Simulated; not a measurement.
# AgI: conductivity and thermopower by direction

AgI, hexagonal, space group P6₃mc (No. 186), with a = 4.590 Å and c = 7.520 Å. The plot compares the c axis with directions perpendicular to it, at 300 K. The bands were computed in Quantum ESPRESSO with PBEsol on 12 × 12 × 8 k-points. The curves assume rigid bands and one relaxation time τ for all carriers.

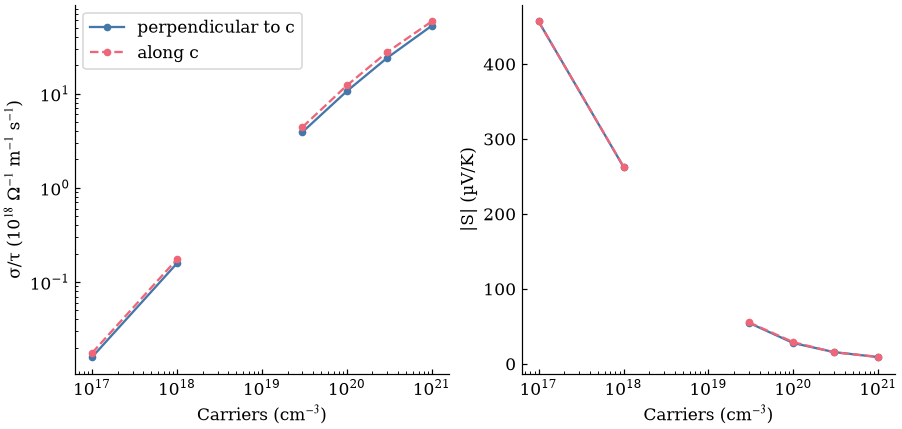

At 10²⁰ electrons per cm³ σ/τ is 1.1 times as large along c as perpendicular to it, while |S| differs by 1 µV/K (28 perpendicular to c, 29 along it). The ratio is that of σ/τ; a relaxation time that depends on direction would change it. Points that the mesh of k-points doesn't resolve are missing. Spin–orbit coupling is left out.

Measured cost of this study's runs, whether or not they are used above (Quantum ESPRESSO's pw.x, AgI, 4 atoms), all on 4 MPI ranks of Intel Xeon 6975P-C (Granite Rapids), shared host:

| run | level | k-mesh | cutoff | dense mesh | runs | wall time |
| --- | --- | --- | --- | --- | --- | --- |
| SCF | PBEsol | 6×6×4 | 82 Ry | – | 1 | 19 s |
| SCF | PBEsol | 9×9×4 | 82 Ry | – | 1 | 37 s |
| states at fixed density | PBEsol | 18×18×8 | 82 Ry | 18×18×8 | 1 | 84 s |
| bands at fixed density | PBEsol | – | 82 Ry | – | 7 | 2.7 to 50 s each |
| relaxation of atoms | PBEsol | 6×6×4 | 82 Ry | – | 6 | 97 s to 3 min each |
| SCF | PBEsol, spin-orbit | 9×9×4 | 82 Ry | – | 1 | 2.1 min |
| states at fixed density | PBEsol, spin-orbit | 12×12×6 | 82 Ry | 12×12×6 | 1 | 2.9 min |
| bands at fixed density | PBEsol, spin-orbit | – | 82 Ry | – | 1 | 3.9 min |
| SCF | PBEsol | 9×9×4 | 40 Ry | – | 1 | 14 s |
| states at fixed density | PBEsol | 12×12×8 | 40 Ry | 12×12×8 | 1 | 19 s |
| bands at fixed density | PBEsol | – | 40 Ry | – | 1 | 19 s |

Each time is that of one step. Some steps read the files of earlier runs, which need not all be listed here.

[This study's Quantum ESPRESSO runs used version 7.5.]
